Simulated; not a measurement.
# Lattice vibrations of SrO along high-symmetry lines

SrO (space group Fm3̄m, No. 225); a = 5.064 Å. Frequencies computed with LDA from force constants that density-functional perturbation theory gave on 4 × 4 × 4 wavevectors (a plane-wave cutoff of 420 eV and 8 × 8 × 8 k-points), at the computed lattice constants. The density of states is smoothed a little.

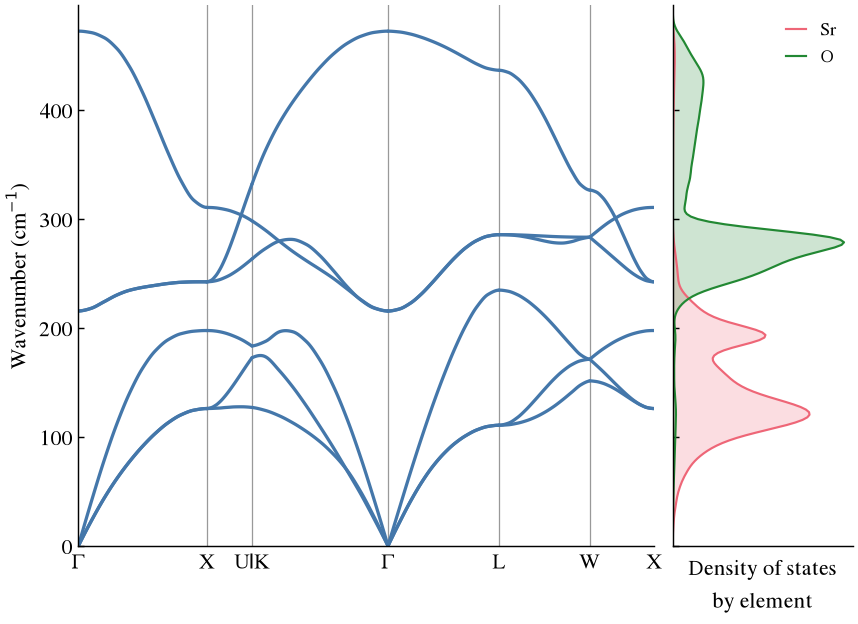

The primitive cell holds two atoms, which makes six branches: three acoustic ones and three optical ones. The highest frequency on these lines is 472 cm⁻¹, at Γ. In the lowest 30 % of the frequency range Sr has 97 % of the density of states, in the highest quarter O has 95 %. The slopes of the acoustic branches next to Γ give speeds of sound towards X of 3.5 km/s for the two transverse waves and 6.1 km/s for the longitudinal one. Along Γ–X, for example, the two lowest branches coincide: they are the transverse acoustic pair, which reaches 126 cm⁻¹ at X. At 300 K the thermal energy kT corresponds to 209 cm⁻¹; the harmonic heat capacity then reaches 90 % of the classical 3R per mole of atoms. Close to Γ the long-range electric field of the longitudinal optical vibrations matters: towards X the highest mode starts at 472 cm⁻¹, while without that field no zone-centre mode would lie above 216 cm⁻¹.

The run (DFPT phonons, LDA, SrO, 2 atoms, k-mesh 8×8×8, cutoff 420 eV, q-mesh 4×4×4) took 60 s on 4 threads of Arm Neoverse N1, shared host.
